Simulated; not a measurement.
A series of runs on KBaLaWO6 (F-43m).

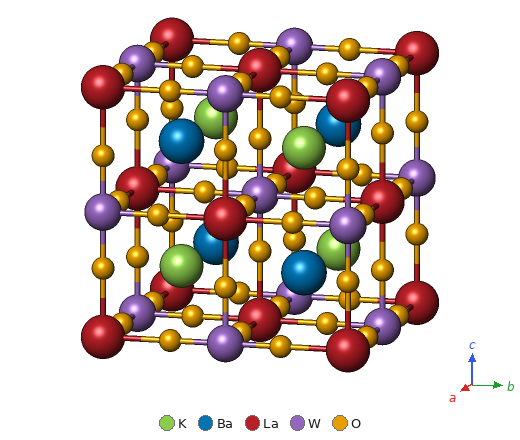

The structure (potassium green, barium blue, lanthanum red, tungsten purple, oxygen orange). Some periodic images of atoms are drawn too.

The structure is cubic, space group F-43m (No. 216). The conventional cell has a = 8.689 Å, b = 8.689 Å, c = 8.689 Å, α = 90.00°, β = 90.00°, γ = 90.00°. K has 12 O at 3.08 Å nearest. Nearest to Ba lie 12 O at 3.08 Å. La has 6 O at 2.39 Å nearest. W has 6 O at 1.96 Å nearest. Nearest to O lie 1 W at 1.96 Å and 1 La at 2.39 Å and 2 K at 3.08 Å and 2 Ba at 3.08 Å. Farther neighbours and most contacts between anions are not listed.

```xyz
10
Lattice="0.0000 4.3445 4.3445 4.3445 0.0000 4.3445 4.3445 4.3445 0.0000" Properties=species:S:1:pos:R:3 pbc="T T T"
K     2.1723    2.1723    2.1723
Ba    6.5168    6.5168    6.5168
La    0.0000    0.0000    0.0000
W     4.3445    4.3445    4.3445
O     2.3853    4.3445    4.3445
O     6.3038    4.3445    4.3445
O     4.3445    4.3445    6.3038
O     4.3445    4.3445    2.3853
O     4.3445    2.3853    4.3445
O     4.3445    6.3038    4.3445
```

The cell and positions are those that the Materials Project relaxed with its own functionals (PBE, PBE+U or r2SCAN), kept fixed. Spin-orbit coupling is left out unless a run names it.

Gaps on one mesh (2×2×2 mesh, 684 empty bands, screening to 150 eV, PAW set soft_1 files) as the start is changed. Program: an electronic-structure code.

```tsv
run	exact-exchange fraction	start gap (eV)	G0W0 gap (eV)
PBE	0	2.468	3.641
PBE with 5 % exact exchange	0.05	2.867	3.810
PBE with 10 % exact exchange	0.1	3.274	3.970
PBE with 30 % exact exchange	0.3	4.972	4.536
PBE with 90 % exact exchange	0.9	10.677	5.755
```

Q: Fit the last column against the exact-exchange fraction by a straight line and predict the withheld run, PBE with 60 % exact exchange (exact-exchange fraction = 0.6). How good is the prediction?

Least squares: the means are x = 0.27 and y = 4.342 eV; Σ(x − x̄)(y − ȳ) = 1.266 and Σ(x − x̄)² = 0.548, so the slope is 2.31.

G0W0: 3.719 +2.3098 x eV, with an r.m.s. residual of 0.070 eV. It predicts 5.105 eV; the run gave 5.217 eV, a miss of +0.112 eV, 5 % of the range of the series. The prediction is good.

With all rows in place the slope between neighbours lies between +1.793 and +3.382, so the series is no line and its intercept is not to be trusted.

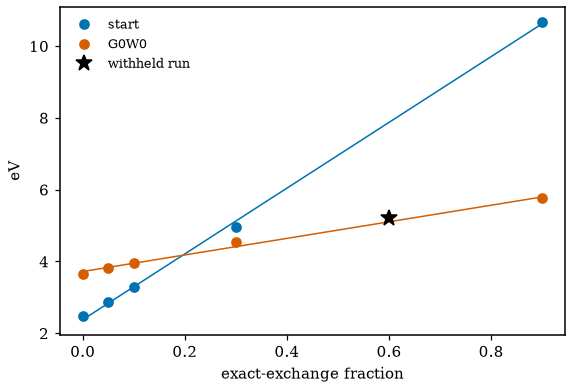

The fit and the withheld run.

The start's gap rises by 9.16 eV per unit and the G0W0 gap by 2.31 eV, 25 % of it: G0W0 removes part of the dependence on its start, not all.

Limits: not at the basis limit; f levels unsure; no spin-orbit coupling; coarse k mesh.

Measured cost of this study's runs, whether or not they are used above (G0W0, KBaLaWO6, 10 atoms, k-mesh 2×2×2, cutoff 420 eV, 684 empty bands, screening cutoff 150 eV, contour deformation), all on 1 × NVIDIA H100 80GB HBM3 (shared by up to 6 runs) with 2 threads of AMD EPYC 7R13 (Zen 3), shared host:

| level | runs | wall time |
| --- | --- | --- |
| PBE | 1 | 9.5 s |
| PBE-type hybrid | 5 | 37 to 55 s each |

[Paths, hosts, dates, memory and timing lines, banners, echoed tables and standing remarks are left out of the program output.]

[Logs are printed without paths, hosts, clocks, repeated set-up lines and the standing remarks that a program may print on its own settings, such as how far it seeks lower states.]

[Runs of the session that timed out or met a known fault of the program may be left out.]

[Cells called generated may have been cut or substituted from an entry of the Crystallography Open Database or the Materials Project.]

[Hosts, paths, dates, database ids (printed as entryN), source tags and the programs' standing remarks are cut or masked in the printed files.]
